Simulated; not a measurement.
# P vacancy in P₂Ir: how the atoms around it move

A P vacancy in P₂Ir, a crystal with space group P2₁/c: charge state +2, in a supercell of 47 atoms whose total spin moment was set to 1 μB. The atoms were relaxed with PBEsol.

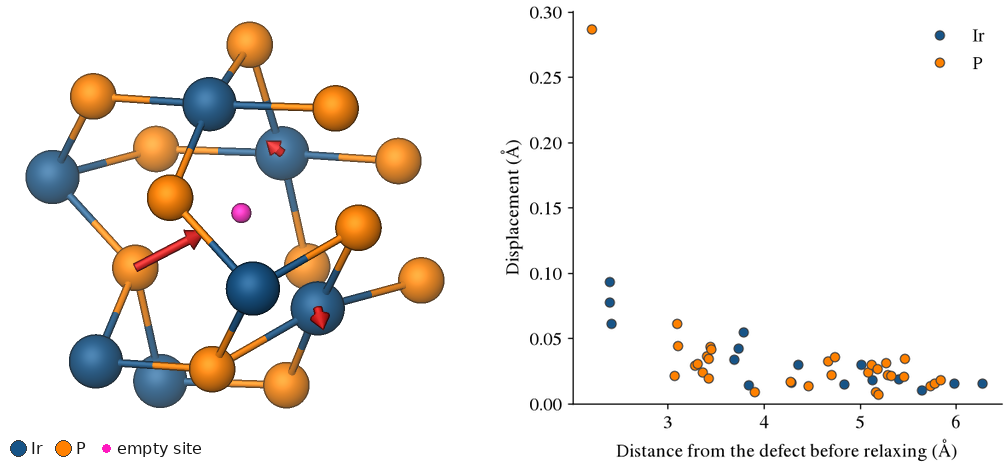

Left: the surroundings of the defect before relaxing, with arrows 5 times as long as the displacements. Right: how far each atom moves.

The nearest neighbours of the empty site are one P and three Ir. Some of them move toward it and others away: P from 2.21 Å to 1.93 Å; Ir from 2.39–2.41 Å to 2.38–2.48 Å. The largest displacement is 0.29 Å; beyond 4.4 Å, half the shortest distance between a defect and its periodic image, no atom moves by more than 0.04 Å.

Measured cost: 47 s on 4 threads of Arm Neoverse V2, shared host (relaxation of atoms, PBEsol, spin-polarised, P31Ir16, 47 atoms, charge +2, k-mesh 1×1×1, cutoff 420 eV).
